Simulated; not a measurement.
# Neighbours in Li, shell by shell

Li (space group Fm3̄m, No. 225), a = 4.321 Å. This is the relaxed structure, by PBEsol.

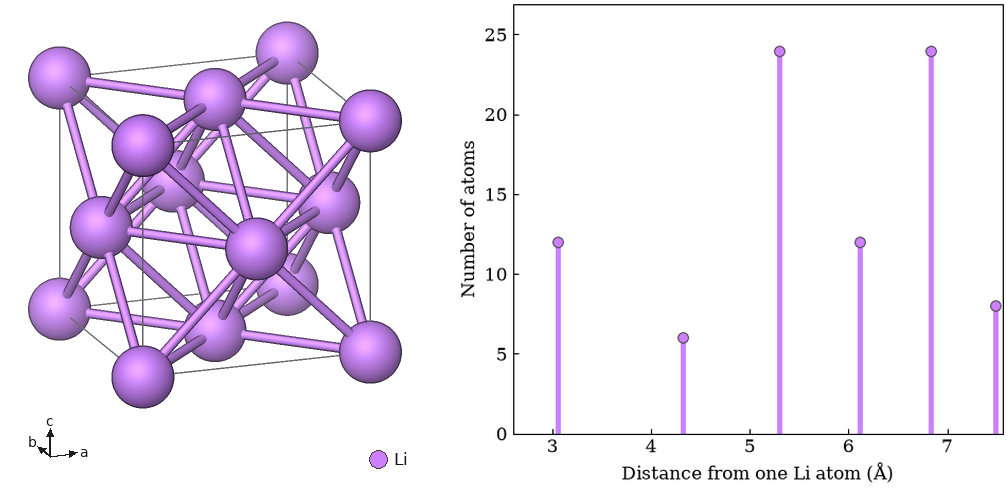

Counting outward from one Li, the atoms come in shells: 12 Li at 3.06 Å, 6 Li at 4.32 Å, 24 Li at 5.29 Å and 12 Li at 6.11 Å. Twelve nearest neighbours, six at √2 and 24 at √3 times their distance mark a face-centred cubic lattice. A pair distribution function has its peaks at these distances, each broadened by the atoms' motion.

| distance (Å) | element | atoms |
| --- | --- | --- |
| 3.056 | Li | 12 |
| 4.321 | Li | 6 |
| 5.292 | Li | 24 |
| 6.111 | Li | 12 |
| 6.833 | Li | 24 |
| 7.485 | Li | 8 |

Li normally takes another structure (Im3̄m).

The underlying crystal structure is not the ambient form of Li, or its cell was measured under non-ambient conditions.

The run (cell relaxation, PBEsol, Li, 1 atom, k-mesh 16×16×16, cutoff 420 eV) took 2.4 s on 4 threads of Intel Xeon Platinum 8488C (Sapphire Rapids), shared host.
